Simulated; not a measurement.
# Atomic calculation for Ta³⁺

System: the tantalum ion Ta³⁺ in the configuration [Xe] 4f14 5d2 (high spin).
Method: scalar-relativistic Kohn-Sham, exchange-only B88, spin-polarised, spherical densities, point nucleus (the in-house radial solver).

### Input file
```
Z 73
configuration [Xe] 4f14 5d2
relativity scalar-relativistic
functional b88,
spin polarised
nucleus point
c 137.035999084
```

Energies in input and log are in hartree, lengths in bohr.

Hardware: 1 CPU thread, shared host.

The run was one of a batch that the task file lists, launched with:
```bash
python <driver script> task.json out
```

### Log
```
1s      1   1.0000       -2477.13459529
2s      1   1.0000        -426.41841988
2p      1   3.0000        -373.79141553
3s      1   1.0000         -98.43563164
3p      1   3.0000         -82.78687630
3d      1   5.0000         -64.53527675
4s      1   1.0000         -20.84653908
4p      1   3.0000         -15.71398252
4d      1   5.0000          -9.14807246
4f      1   7.0000          -1.89427295
5s      1   1.0000          -3.68227708
5p      1   3.0000          -2.44454321
5d      1   2.0000          -1.06495672
1s      2   1.0000       -2477.13485700
2s      2   1.0000        -426.41513534
2p      2   3.0000        -373.78885556
3s      2   1.0000         -98.43519518
3p      2   3.0000         -82.78629664
3d      2   5.0000         -64.53348557
4s      2   1.0000         -20.84423081
4p      2   3.0000         -15.71183173
4d      2   5.0000          -9.14527268
4f      2   7.0000          -1.88563628
5s      2   1.0000          -3.64477801
5p      2   3.0000          -2.39216882
5d      2   0.0000          -0.99013014
Etot -15599.967403796616
Ekin 17147.57563166866
Encl -38465.348104795616
Eh 6029.235815068496
Exc -311.4307457381562
err 2.3574635663887807e-09
it 16
```

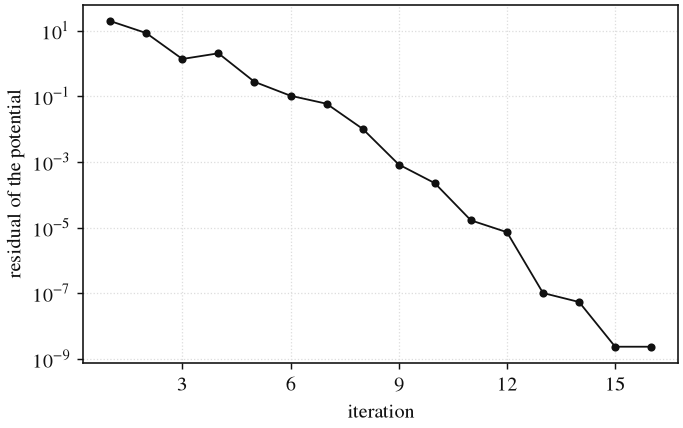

Convergence: residual of the potential against the iteration. The residual falls almost steadily, with no more than small rises or pauses. It goes from 20 to 2.4×10⁻⁹ in 16 steps.

### Orbitals

```csv
orbital,occupation,energy (eV),⟨r⟩ (bohr),outer maximum (bohr)
1s down,1,−67406.3,0.01866,0.0117
1s up,1,−67406.3,0.01866,0.0117
2s up,1,−11603.4,0.07894,0.0668
2s down,1,−11603.3,0.07894,0.0668
2p up,3,−10171.4,0.07056,0.0548
2p down,3,−10171.3,0.07056,0.0548
3s up,1,−2678.6,0.2048,0.189
3s down,1,−2678.6,0.2048,0.189
3p up,3,−2252.7,0.2049,0.187
3p down,3,−2252.7,0.2049,0.187
3d up,5,−1756.1,0.1856,0.152
3d down,5,−1756.0,0.1856,0.152
4s up,1,−567.263,0.4587,0.429
4s down,1,−567.200,0.4587,0.429
4p up,3,−427.599,0.4877,0.449
4p down,3,−427.541,0.4877,0.449
4d up,5,−248.932,0.5232,0.461
4d down,5,−248.856,0.5231,0.461
5s up,1,−100.200,1.099,0.989
5s down,1,−99.179,1.093,0.986
5p up,3,−66.519,1.285,1.12
5p down,3,−65.094,1.274,1.12
4f up,7,−51.546,0.6399,0.441
4f down,7,−51.311,0.6355,0.441
5d up,2,−28.979,1.860,1.52
5d down,0,−26.943,1.854,1.50
```

### Slater integrals of the outer shells (hartree)

| integral | value |
| --- | --- |
| F0(5d,5d) | 0.4861 |
| F2(5d,5d) | 0.2538 |
| F4(5d,5d) | 0.1675 |
| F0(5d,4f) | 0.6253 |
| F2(5d,4f) | 0.1446 |
| F4(5d,4f) | 0.0682 |
| G1(5d,4f) | 0.0598 |
| G3(5d,4f) | 0.0503 |
| G5(5d,4f) | 0.0387 |
| F0(5d,5p) | 0.5621 |
| F2(5d,5p) | 0.2714 |
| G1(5d,5p) | 0.3190 |
| G3(5d,5p) | 0.1965 |
| F0(5d,5s) | 0.5844 |

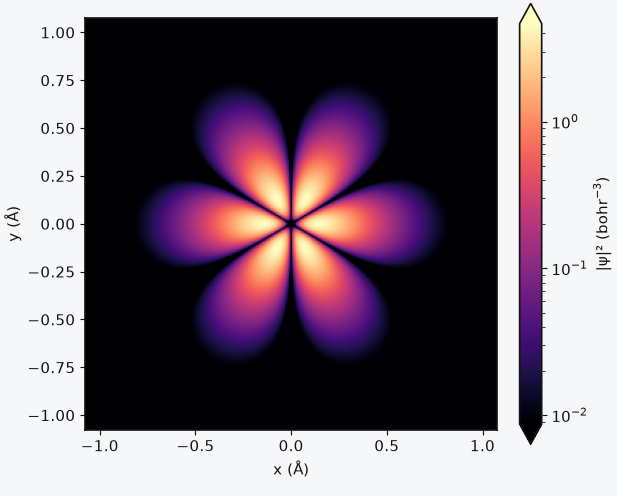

The 4f(x(x²−3y²)) orbital of down spin. The radial function comes from the spherical calculation and is multiplied by a real spherical harmonic; the overall sign is chosen so that the largest lobe of P(r) is positive; at the scalar-relativistic level it is the large component. In the xy plane through the nucleus, the colour gives |ψ|² on a logarithmic scale. (1 bohr = 0.529 Å.) It has three nodal planes that hold the z axis and no radial node. The maximum of P² lies at 0.441 bohr, ⟨r⟩ = 0.635 bohr, 90 % of the charge lies within 1.06 bohr, and the eigenvalue is −51.3 eV, with 7 electrons in the shell for this spin.

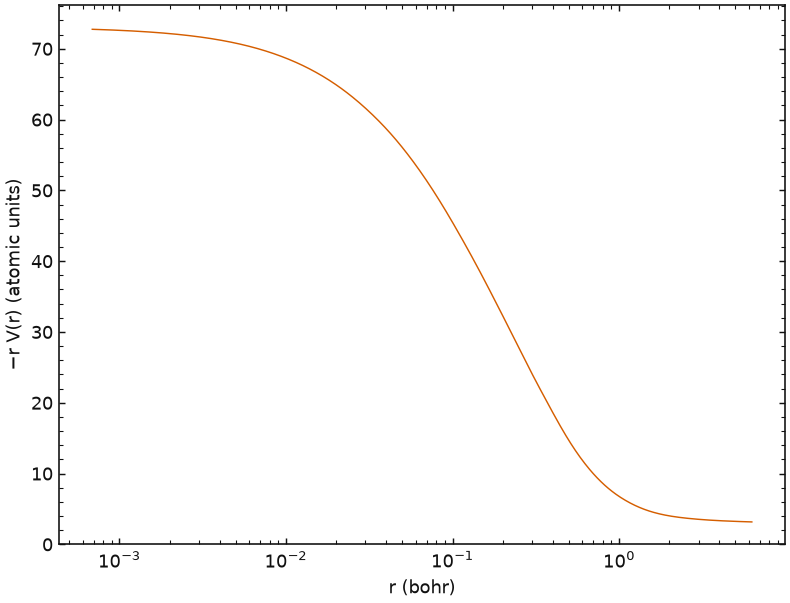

The screened charge −r V(r) of the Kohn-Sham potential of spin up. Close to the nucleus it reaches 72.8, near the nuclear charge 73. It falls through 38, midway between the nuclear and the ionic charge, at r = 0.15 bohr, and stands at 3.17 at the end of the plot (r = 6.3 bohr); the net charge is +3. The exact potential would level off one unit above the net charge.

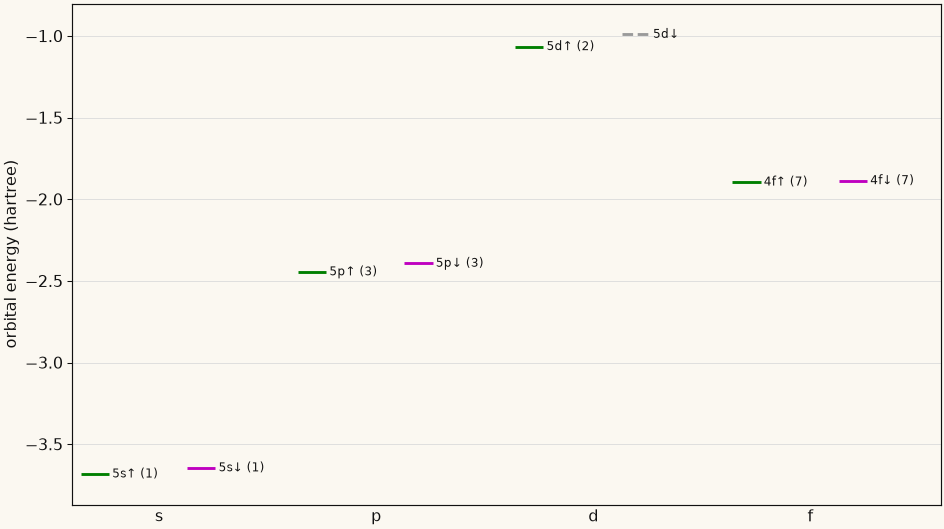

The outer levels are drawn by angular momentum (occupations in brackets, up spins at the left of each column and down spins at the right, empty levels dashed). The highest occupied level is 5d up at −1.06 hartree. The highest 5 occupied levels, from the top down, are 5d up (−1.06 hartree), 4f down (−1.89 hartree), 4f up (−1.89 hartree), 5p down (−2.39 hartree), 5p up (−2.44 hartree). The lowest empty level drawn is 5d down at −0.990 hartree. The largest exchange splitting (down less up) among the shells drawn in both spins is that of 5d, 0.0748 hartree.

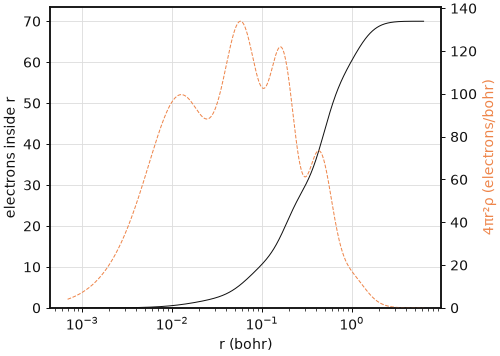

The number of electrons inside radius r (solid) and the radial density 4πr²ρ (dashed). The count levels off at 70 electrons. Half of them lie within 0.381 bohr, 90 % within 1.17 bohr and 99 % within 2.27 bohr. The radial density has minima at 0.0243, 0.104 and 0.302 bohr, where the count stands at 1.9, 11.0 and 29.9; these part the shells that the density resolves.

### Key numbers

| quantity | value |
| --- | --- |
| outcome | converged |
| total energy | −15599.9674 hartree |
| kinetic energy | 17147.5756 hartree |
| electron–nucleus energy | −38465.3481 hartree |
| Hartree energy | 6029.2358 hartree |
| exchange–correlation energy | −311.430746 hartree |
| radius at density 0.001 e/bohr³ | 3.41 bohr |
| SCF iterations | 16 |

The run behind this took 0.41 s of wall time on one thread (processor not recorded).
